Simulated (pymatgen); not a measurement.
# BaBiO₃: X-ray and neutron lines compared

BaBiO₃ (space group Pm3̄m, No. 221); a = 4.428 Å (computed by DFT). Both patterns were computed from this one structure by kinematic theory, for X-rays of 0.1173 Å and neutrons of 1.909 Å (nuclear scattering alone). The axis d doesn’t depend on the wavelength, so lines of the same planes stand at the same place.

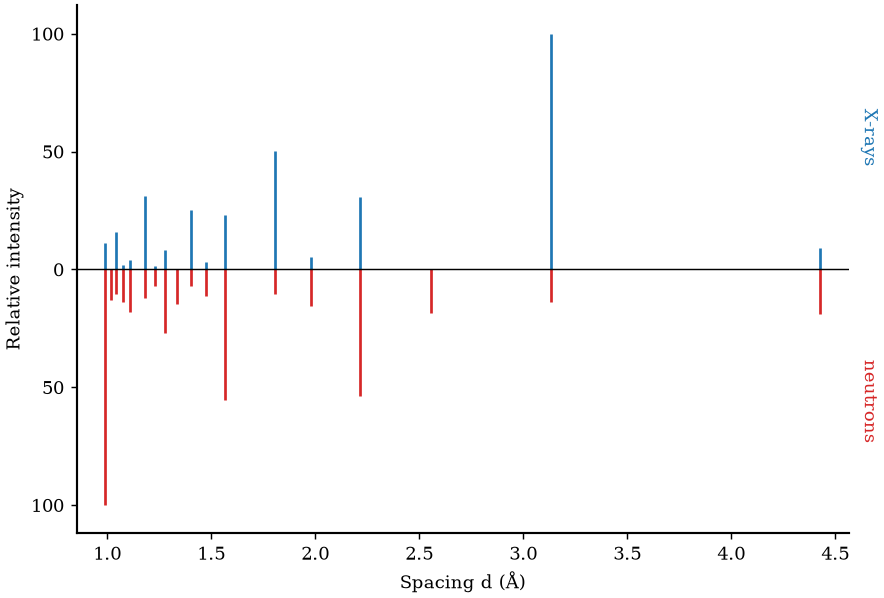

In the range that both cover, (110) (d = 3.131 Å) is the strongest line with X-rays and (420) (d = 0.990 Å) with neutrons. (420) goes from 11 % with X-rays to 100 % with neutrons. (110) goes from 100 % with X-rays to 14 % with neutrons. X-rays scatter from electrons, so Bi with 83 of them outweighs O with 8, and the atoms' scattering falls off towards small d. Neutrons scatter from nuclei, without such a fall-off, and with scattering lengths that have nothing to do with the number of electrons: 8.5 fm for Bi, 5.1 fm for Ba and 5.8 fm for O. The X-ray pattern was computed with the atoms at rest, the neutron pattern with B factors of 0.5 to 1.2 Å². Both patterns are scaled to their strongest line in the range shown; lines under about 0.5 % are missing. Whether BaBiO₃ takes this structure at room conditions isn't tested here.

Measured cost of the runs behind these results (pymatgen, BaBiO3), all on 1 thread of Arm Neoverse V2, shared host:

| run | wall time |
| --- | --- |
| X-ray powder pattern | 1.3 s |
| neutron powder pattern | 1.4 s |
